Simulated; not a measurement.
# Zone-centre vibrations of BN

BN in the orthorhombic space group Fmm2, a = 2.490 Å, b = 6.555 Å and c = 4.307 Å. The modes were computed with LDA by linear response, at the computed lattice constants. Each line is drawn with a width of 10 cm⁻¹, chosen for the plot; the lines are those of transverse modes, and the longitudinal ones of polar modes lie higher.

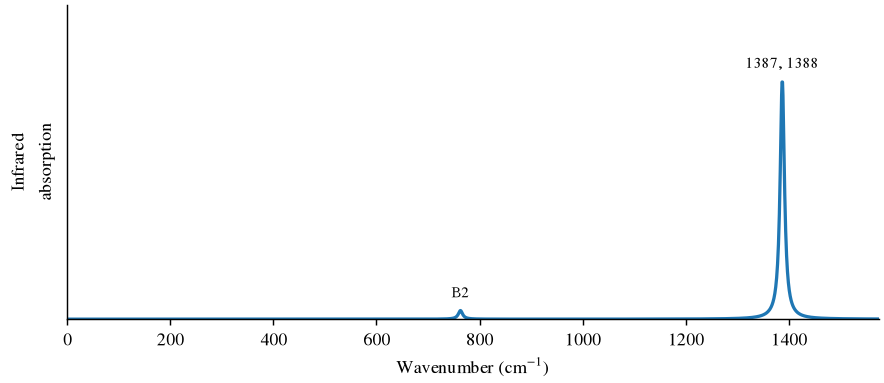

The primitive cell has two atoms, so there are 3 optical modes at the zone centre; they fall on three frequencies. In the infrared spectrum the mode at 1387.5 cm⁻¹ is the strongest.

BN normally takes another structure (P6₃/mmc).

The run (DFPT phonons, LDA, BN, 2 atoms, k-mesh 12×12×12, cutoff 420 eV) took 51 s on 2 threads of Arm Neoverse V2, shared host.
